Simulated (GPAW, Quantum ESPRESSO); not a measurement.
# The Ga K absorption edge of GaN with and without a core hole

GaN (space group P6₃mc, No. 186); a = 3.180 Å and c = 5.166 Å. The absorbing Ga atom has four N at 1.94 Å as nearest neighbours. The Ga K edge was computed with LDA in GPAW, from dipole transitions into the empty bands. The lines are broadened by a Gaussian of 1.82 eV full width that widens to 3.5 eV at 25 eV.

Both curves are for the same site and scaled to the same mean over the first 20 eV, so a change of the whole doesn't show. Each counts energy from its own lowest empty level, which the hole pulls down as well. On this axis features above it can thus move up, and out of the first few eV.

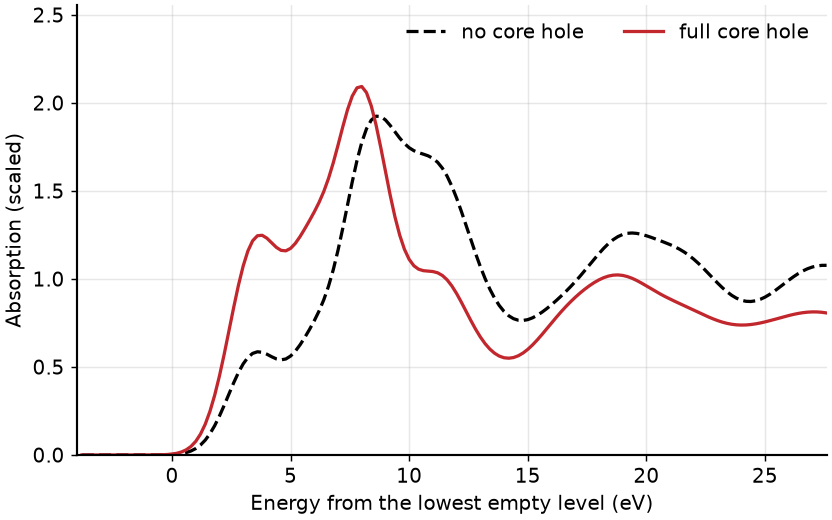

With the hole, the first 6 eV of the scaled curve hold 2.1 times the weight that they hold without it. Point by point the curves differ by up to 32 % of the greatest height. A core hole attracts the excited electron and pulls the empty states of its atom down. The holes repeat every 5.5 Å, close enough that they may still act on each other.

What the underlying runs cost (LDA, GaN), all on 4 MPI ranks of Arm Neoverse V1, shared host:

| program | run | atoms | k-mesh | cutoff | spectrum's k-mesh | empty bands | core hole | wall time |
| --- | --- | --- | --- | --- | --- | --- | --- | --- |
| Quantum ESPRESSO's pw.x | SCF | 4 | 10×10×5 | 62 Ry | – | – | – | 14 s |
| GPAW | core-level spectrum | 4 | 9×9×5 | 500 eV | 8×8×5 | 30 | – | – |
| GPAW | core-level spectrum | 12 | 4×4×4 | 500 eV | 5×5×5 | 84 | FCH | – |

[This study's Quantum ESPRESSO runs used version 7.5.]
